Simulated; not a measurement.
# Simulated XPS, UPS and emission spectra of Mn3Sn, part 2 of 4

What would valence photoemission of Mn3Sn look like, and what sets its shape?

From the literature, measured:
- Band energy, distance of closest Weyl points from the Fermi level (magnitude), half the optical step energy: 101 meV (infrared reflectivity, optical conductivity; flux-grown single crystal from Bi flux; 10 K; Half the optical step energy, assuming Weyl-cone Pauli blocking; depends on sample's Fermi level and doping; sign not determined). “Optical study of three-dimensional Weyl semimetal Mn3Sn”, 2023, arxiv:2306.12180.
- Band energy, Weyl-like band crossing above the Fermi level: 8 meV (ARPES; Mn3+xSn1-x with x = 0.03, earlier study; Literature ARPES on Mn-rich crystal (x = 0.03); energy relative to Fermi level depends on doping; bands renormalized by factor 5 versus first-principles calculation). Quoted in “Room-temperature terahertz anomalous Hall effect in Weyl antiferromagnet Mn3Sn thin films”, 2020, pmc:7021706.

DFT, PBE, plane-wave PAW, default files, scalar-relativistic (the session's first sound run).

So far: The structure; The base run.

In doubt: warnings of the run leave room for a lower electronic state (step 2), so energies may not be the lowest and differences between runs may mislead.

### Step 2. The base run (continued)

Shapes are the site's partial DOS without matrix elements, which overweights lines from ligand s bands. Intensity, Mn L-alpha against emission energy less the core level's binding energy, zero at the Fermi level; read off at these points:

```csv
emission energy less the core level's binding energy (eV),"intensity, Mn L-alpha (% of the unpolarised maximum)"
-22.0,0.110
-21.0,0.139
-20.0,0.107
-19.0,0.0989
-18.0,0.104
-17.0,0.116
-16.0,0.133
-15.0,0.154
-14.0,0.183
-13.0,0.223
-12.0,0.281
-11.0,0.376
-10.0,0.587
-9.0,1.15
-8.0,2.02
-7.0,1.57
-6.0,3.06
-5.0,8.02
-4.0,21.2
-3.0,52.8
-2.0,79.9
-1.3,99.5
-1.0,90.5
0.0,28.7
1.0,3.97
```

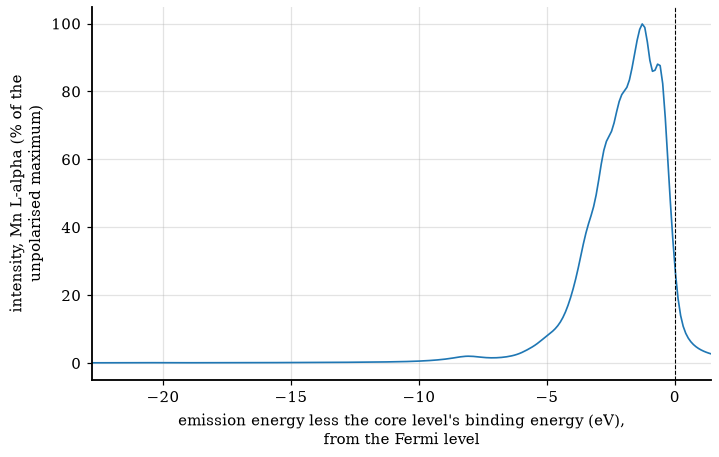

Intensity, Mn L-alpha, plotted against emission energy less the core level's binding energy.

Sums over each group's atoms; left-over states aren't shared out by site. Site centres, by row:

```csv
group,element,shell,occupied states,centre of occupied part (eV),centre up to the window's top (eV)
Sn1,Sn,5s,2.957,-7.703,-5.343
Sn1,Sn,5p,6.388,-3.602,-1.656
Sn1,Sn,4d,19.98,-21.21,-21.19
Mn3,Mn,4s,4.174,-4.799,-1.649
Mn3,Mn,3d,35.22,-1.926,-0.5008
```

The spectra weight each projected shell by its atomic cross section (Dirac–Hartree–Slater) and angular factor, for linear light with the analyser at 0° from the polarisation. Broadening, on top of any smearing of the DOS itself: a Gaussian of 0.15 eV and a Lorentzian of 0.2 eV plus 0.08 times the binding energy (full widths), Fermi edge at 20 K. Curves are cut 10 eV under the photon energy, above any shell that the free atom's threshold puts out of reach, or at the lower edge of the window: 11.2 eV at 21.2 eV, 22.8 eV at 60 eV, 22.8 eV at 1486.7 eV and 22.8 eV at 9251.7 eV. A star in tables and legends marks shells that hold the states left over by the projection (1.5 % of the filled ones), a stand-in for orbitals that the files don't project on. Dipole terms alone, which is rough above 3 keV; no background, satellites or final-state effects.

Share of each shell in the spectrum's area (%), by photon energy:

```csv
shell,21.2 eV,60 eV,1486.7 eV,9251.7 eV
Sn 5s,0.0,0.2,2.7,24.1
Sn 5p,24.6,0.1,3.2,12.5
Sn 4d,0.0,61.4,82.9,52.7
Mn 4s,1.5,0.3,1.9,9.5
Mn 3d,73.4,37.9,9.2,1.1
```

Cross sections used, in Mb an electron:

```csv
shell,21.2 eV,60 eV,1486.7 eV,9251.7 eV
Sn 5s,0.0091,0.050,6.1e-4,1.8e-5
Sn 5p,0.64,0.028,3.7e-4,5.4e-6
Sn 4d,-,4.0,0.0037,1.0e-5
Mn 4s,0.060,0.045,3.0e-4,4.9e-6
Mn 3d,1.2,1.3,2.8e-4,1.6e-7
```

At the Fermi level the DOS is 4.72 states/eV a cell, and on the broadened curves Mn 3d holds 81 % of the total there.

### Step 3. With spin–orbit coupling

This step: DFT, PBE, plane-wave PAW, default files, with spin-orbit coupling.

Spin–orbit coupling splits and shifts levels of heavy atoms, so the bands are solved again with spinors.

File input.yaml:

```yaml
crystal:
  lattice:
    - [5.67, 0.0, 0.0]
    - [-2.835, 4.9103640395, 0.0]
    - [0.0, 0.0, 4.53]
  atoms:
    - { symbol: Sn, position: [0.6666666667, 0.3333333333, 0.75] }
    - { symbol: Sn, position: [0.3333333333, 0.6666666667, 0.25] }
    - { symbol: Mn, position: [0.6659999999, 0.833, 0.75], spin: 4.0, spin_axis: [0, 0, 1] }
    - { symbol: Mn, position: [0.833, 0.1670000001, 0.25], spin: 4.0, spin_axis: [0, 0, 1] }
    - { symbol: Mn, position: [0.1670000001, 0.3340000001, 0.75], spin: 4.0, spin_axis: [0, 0, 1] }
    - { symbol: Mn, position: [0.3340000001, 0.1670000001, 0.25], spin: 4.0, spin_axis: [0, 0, 1] }
    - { symbol: Mn, position: [0.1670000001, 0.833, 0.75], spin: 4.0, spin_axis: [0, 0, 1] }
    - { symbol: Mn, position: [0.833, 0.6659999999, 0.25], spin: 4.0, spin_axis: [0, 0, 1] }
magnetization:
  noncollinear: true
  spin_orbit: true
kpoints:
  mp_grid: { grid: [6, 6, 8] }
  band_path:
    path:
      - [[0.0, 0.0, 0.0], [0.5, 0.0, 0.0], [0.333333, 0.333333, 0.0], [0.0, 0.0, 0.0], [0.0, 0.0, 0.5], [0.5, 0.0, 0.5], [0.333333, 0.333333, 0.5], [0.0, 0.0, 0.5]]
      - [[0.5, 0.0, 0.5], [0.5, 0.0, 0.0]]
      - [[0.333333, 0.333333, 0.5], [0.333333, 0.333333, 0.0]]
    npoints: 10
scf:
  occupations: { method: fermi_dirac, width: 0.05 }
  n_extra_bands: 40
hamiltonian:
  xc: pbe
  pseudopotentials: { kind: paw_fr }
output:
  forces: true
  stress: true
  dos:
    projected: true
    de: 0.05
    e_range: [-36, 12]
    nscf_kmesh: { grid: [12, 12, 12] }
    method: { smearing: { sigma: 0.08, scheme: gaussian } }
  fatbands: true
```

Started as:

```console
$ dft run input.yaml --threads 4 --pin off --max-ram 8192MiB --backend cpu --events-out ev --progress --plain --runs-dir out
```

Numbers of over 12 decimals in the logs are rounded to 6 here.

The log of the run:

```text
Warning: output.stress: scf.convergence.dr2_threshold = 1e-7 eV (the SCF's general default) is looser than the 8e-10 eV advised for a printed stress (1e-10 eV for each atom of the cell: 8). What an SCF threshold leaves in a stress goes as its square root, and in the free energy as the threshold itself, and one threshold admits the most on a small cell: [figures from the program's tests cut] Set scf.convergence.dr2_threshold to 8e-10 eV or tighter. The threshold is an SCF's pass mark: one that does not reach it within its budget of iterations ends unconverged, or closes short of it on a stop that the run arms, and scf.convergence.dr2_threshold's page says what that costs each kind of run
[...]
Crystal: 8 atoms, lattice volume = 126.123 Å³
Basis set: ecut = 420 eV, 2451 PW (Γ), exchange–correlation on 80×80×64 points (8 copies of the dense FFT grid, shifted against one another)
Bands: 158, of which v1, the nominal top of the filled ones, is band 118 counted from 1 (117 counted from 0)
Symmetry: 12 space group operations + 12 with time reversal
[...]
k-points: 35 of 288 (time reversal used)
Projection manifold: j_resolved (fully-relativistic pseudo-atomic orbitals)
[...]
Starting moments: Σ|m| = 24 μB on 6 of 8 sites
[...]
SCF iter   1: F=—  HF=-35443.531499 eV  |F-HF|=—  |Δ(HF+E_count)|=         —  Δρ=8.11e-2  dr2=3.56e0  dr2_m=1.90e0  ethr=3.05e-3  |M|=2.01e1 ∫|m|=2.07e1 μB  |m|>n=0.0e0 m-floor=0.0e0 τ_xc=1.7e-14 mc-row=0.0e0  β_m=0.30  ⟨swp⟩=3.6  Hψ=33295  notcnv=0
[...]
spin=Noncollinear: Kerker preconditioning applied to the charge; magnetization (m_x, m_y, m_z) channels mix plain (no charge-response kernel on spin).
SCF iter   2: F=—  HF=-35444.104677 eV  |F-HF|=—  |Δ(HF+E_count)|=   5.73e-1  Δρ=6.78e-2  dr2=1.26e0  dr2_m=1.33e0  ethr=3.01e-3  |M|=1.97e1 ∫|m|=2.04e1 μB  |m|>n=0.0e0 m-floor=0.0e0 τ_xc=2.1e-3 mc-row=0.0e0  β_m=0.30  ⟨swp⟩=2.5  Hψ=6912  notcnv=0  defer=42
[...]
SCF iter   9: F=—  HF=-35444.904686 eV  |F-HF|=—  |Δ(HF+E_count)|=   1.41e-2  Δρ=1.09e-2  dr2=1.03e-4  dr2_m=3.42e-2  ethr=7.29e-8  |M|=1.91e1 ∫|m|=2.00e1 μB  |m|>n=0.0e0 m-floor=0.0e0 τ_xc=8.4e-3 mc-row=0.0e0  β_m=0.30  ⟨swp⟩=2.0  Hψ=9368  notcnv=0  defer=807
[...]
spin-set hold released at iteration 9 (site moments contracting): the magnetisation degrees of freedom join the quasi-Newton model from the next iteration; the mixer history was flushed
SCF iter  10: F=—  HF=-35444.912541 eV  |F-HF|=—  |Δ(HF+E_count)|=   7.86e-3  Δρ=8.53e-3  dr2=6.55e-5  dr2_m=2.10e-2  ethr=7.29e-8  |M|=1.90e1 ∫|m|=2.00e1 μB  |m|>n=0.0e0 m-floor=0.0e0 τ_xc=8.8e-3 mc-row=0.0e0  β_m=0.63  ⟨swp⟩=2.0  Hψ=9141  notcnv=0  defer=807
[...]
SCF iter  15: F=-35444.923237 eV  HF=-35444.923237 eV  |F-HF|=5.48e-8  |Δ(HF+E_count)|=   4.81e-8  Δρ=6.40e-6  dr2=6.57e-8  dr2_m=9.87e-9  ethr=8.47e-11  |M|=1.89e1 ∫|m|=1.99e1 μB  |m|>n=0.0e0 m-floor=0.0e0 τ_xc=1.1e-2 mc-row=0.0e0  ⟨swp⟩=10.2  Hψ=31484  notcnv=0
SCF 1 converged in 15 iterations: F = -35444.923237 eV  dr2 = 6.57e-8
[...]
NSCF: frozen V_eff on 93 k-points
[...]
SCF converged after 15 iterations
Magnetization: |M| = 18.9032 μB,  M = (-0.0000, +0.0000, +18.9032) μB
Absolute magnetization: 19.8966 μB (∫|m|, with the PAW one-centre terms)
  site 0: m = (+0.0000, +0.0000, -0.1286) μB, |m| = 0.1286 μB  (R = 1.15 Å)
  site 1: m = (-0.0000, +0.0000, -0.1286) μB, |m| = 0.1286 μB  (R = 1.15 Å)
  site 2: m = (-0.0000, -0.0000, +3.1544) μB, |m| = 3.1544 μB  (R = 1.15 Å)
  site 3: m = (-0.0000, +0.0000, +3.1544) μB, |m| = 3.1544 μB  (R = 1.15 Å)
  site 4: m = (+0.0000, +0.0000, +3.1544) μB, |m| = 3.1544 μB  (R = 1.15 Å)
  site 5: m = (+0.0000, -0.0000, +3.1544) μB, |m| = 3.1544 μB  (R = 1.15 Å)
  site 6: m = (+0.0000, +0.0000, +3.1544) μB, |m| = 3.1544 μB  (R = 1.15 Å)
  site 7: m = (+0.0000, +0.0000, +3.1544) μB, |m| = 3.1544 μB  (R = 1.15 Å)
Free energy (F): -35444.923237 eV
[...]
Internal energy: -35444.880978 eV  (E = F + TS)
E sigma→0 (E₀):  -35444.902107 eV
Entropy (-TS):   -0.042259 eV (-5.282 meV/atom)
Fermi energy:    15.156964 eV
[...]
--- Forces (eV/Å), atoms counted from 1 ---
  atom   1  Sn     0.00000000     0.00000000    -0.00000000
  atom   2  Sn     0.00000000    -0.00000000     0.00000000
  atom   3  Mn     0.37245988     0.21503981     0.00000000
  atom   4  Mn     0.37245988    -0.21503981     0.00000000
  atom   5  Mn     0.00000000    -0.43007962    -0.00000000
  atom   6  Mn    -0.37245988    -0.21503981    -0.00000000
  atom   7  Mn    -0.37245988     0.21503981     0.00000000
  atom   8  Mn    -0.00000000     0.43007962     0.00000000
  max |Σ_I F_I| component: 5.20e-17 eV/Å
--- Stress (GPa, compression-positive) ---
       -4.052880       0.000000       0.000000
        0.000000      -4.052880       0.000000
        0.000000       0.000000      -1.681028
  P = ⅓ Tr σ = -3.2623 GPa (-32.623 kbar)
--- Band table (eV; the first three rows and the last of 35) ---
  k-point 0: bands = [... 114 lower, 14.6882, 14.6911, 14.8398, 14.8430, 15.3038, 15.3714, 15.6050, 15.6315, ... 36 higher]
  k-point 1: bands = [... 114 lower, 14.5790, 14.7112, 14.8317, 14.8351, 15.2019, 15.2664, 15.5665, 15.5855, ... 36 higher]
  k-point 2: bands = [... 114 lower, 14.7127, 14.7830, 14.7957, 14.8226, 14.9430, 14.9930, 15.4648, 15.4715, ... 36 higher]
  k-point 34: bands = [... 114 lower, 14.5993, 14.6189, 14.7295, 14.7365, 14.9616, 14.9645, 15.5869, 15.5900, ... 36 higher]
```

Wall time 11 min (4 threads of Arm Neoverse V2, shared host); peak memory 3.2 GiB.

Numbers from this step:

```
free energy             : -35444.9232 eV
energy at zero smearing : -35444.9021 eV
smearing term TS        : 0.04226 eV
magnetization           : 18.90 μB
absolute magnetization  : 19.90 μB
symmetry operations     : 12
pressure                : -3.262 GPa
DOS at the Fermi level  : 4.800 states/eV/cell
```

The electronic bands at the labelled points (eV, zero at the Fermi level; # counts the bands kept):

```csv
point,#47,#48,#49,#50,#51,#52,#53,#54
Γ,-0.47,-0.47,-0.32,-0.32,0.14,0.21,0.44,0.47
M,-0.47,-0.46,0.18,0.32,0.41,0.42,0.48,0.68
K,-0.25,-0.23,0.14,0.42,0.43,0.62,0.62,0.70
Γ,-0.47,-0.47,-0.32,-0.32,0.14,0.21,0.44,0.47
A,-0.38,-0.38,-0.31,-0.31,-0.27,-0.27,-0.23,-0.23
L,-0.31,-0.31,-0.16,-0.16,-0.04,-0.04,0.04,0.04
H,-0.56,-0.54,-0.43,-0.42,-0.20,-0.20,0.42,0.43
A,-0.38,-0.38,-0.31,-0.31,-0.27,-0.27,-0.23,-0.23
jump to L,-0.31,-0.31,-0.16,-0.16,-0.04,-0.04,0.04,0.04
M,-0.47,-0.46,0.18,0.32,0.41,0.42,0.48,0.68
jump to H,-0.56,-0.54,-0.43,-0.42,-0.20,-0.20,0.42,0.43
K,-0.25,-0.23,0.14,0.42,0.43,0.62,0.62,0.70
```

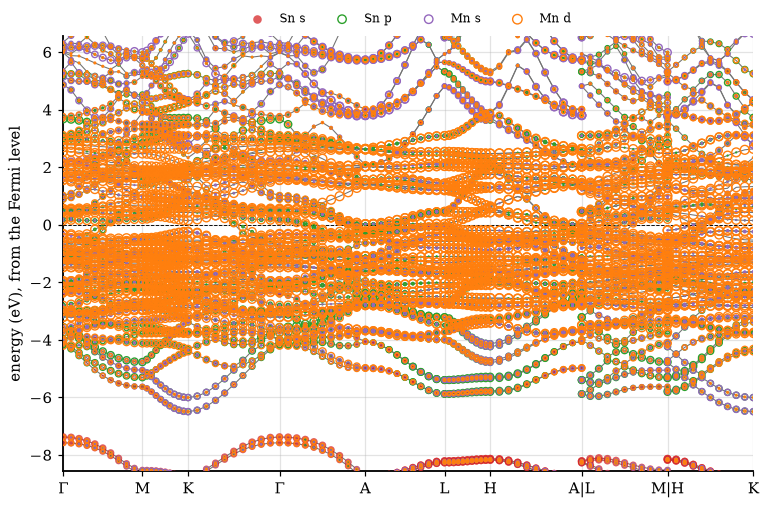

Electronic bands along the path; dots are coloured as in the legend, and their area grows with the weight.

Side by side:

```csv
quantity,this run,base run,difference
DOS at the Fermi level (states/eV/cell),4.8003,4.7196,0.0807
```

Of the bands kept, 7 cross the Fermi level on this path (spinor bands, one electron each).

(Continued in part 3 of 4.)

[Logs are printed without paths, hosts, clocks, repeated set-up lines and the standing remarks that a program may print on its own settings, such as how far it seeks lower states.]

[Hosts, paths, dates, database ids (printed as entryN), source tags and the programs' standing remarks are cut or masked in the printed files.]

[Maps of the electrostatic potential energy from the program leave out the sawtooth potential of an applied field or a dipole correction, so their vacuum need not be flat; work functions include it.]

[Peak lists hold at most the 14 tallest peaks of each spectrum; further lines can be left out.]
